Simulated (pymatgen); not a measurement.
# X-ray and neutron powder patterns of Ti₂CuS₄

Ti₂CuS₄ (space group P2/m, No. 10), with a = 5.673 Å, b = 3.395 Å, c = 6.194 Å and β = 91.0° (computed by DFT). Both patterns were computed from this one structure by kinematic theory, for Cu Kα radiation (1.5418 Å) and neutrons of 1.1545 Å (nuclear scattering alone). The axis Q = 4π sin θ/λ doesn’t depend on the wavelength, so lines of the same planes stand at the same place.

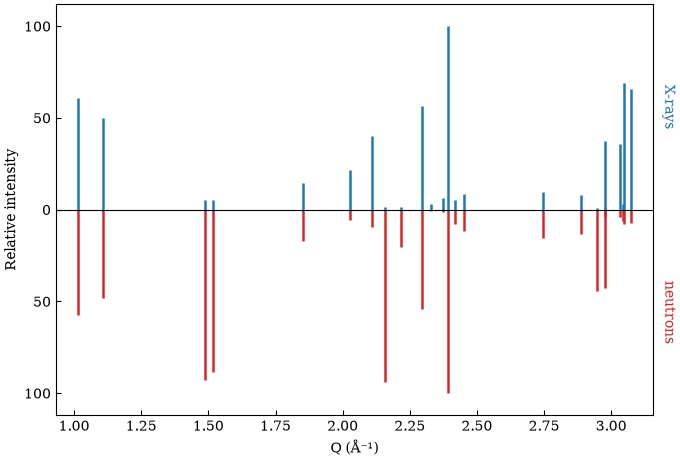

(111), at d = 2.627 Å, is the strongest line with both in the range shown. (110) goes from 2 % with X-rays to 94 % with neutrons. (211̄) goes from 69 % with X-rays to 8 % with neutrons. X-rays scatter from electrons, so Cu with 29 of them outweighs S with 16, and the atoms' scattering falls off towards high Q. Neutrons scatter from nuclei, without such a fall-off, and with scattering lengths that have nothing to do with the number of electrons: 7.7 fm for Cu, −3.4 fm for Ti and 2.8 fm for S. The negative sign of Ti means a phase opposite to that of the other nuclei. The X-ray pattern was computed with B factors of 1.0 to 1.2 Å², the neutron pattern with B factors of 1.2 to 2.1 Å². Both patterns are scaled to their strongest line in the range shown; lines under about 0.5 % are missing. The structure is taken as given: this run doesn't tell whether it is the form that the compound takes at room conditions.

Run times and hardware (pymatgen, Ti2CuS4), all on 1 thread of Arm Neoverse V1, shared host:

| run | wall time |
| --- | --- |
| X-ray powder pattern | 1.5 s |
| neutron powder pattern | 1.5 s |
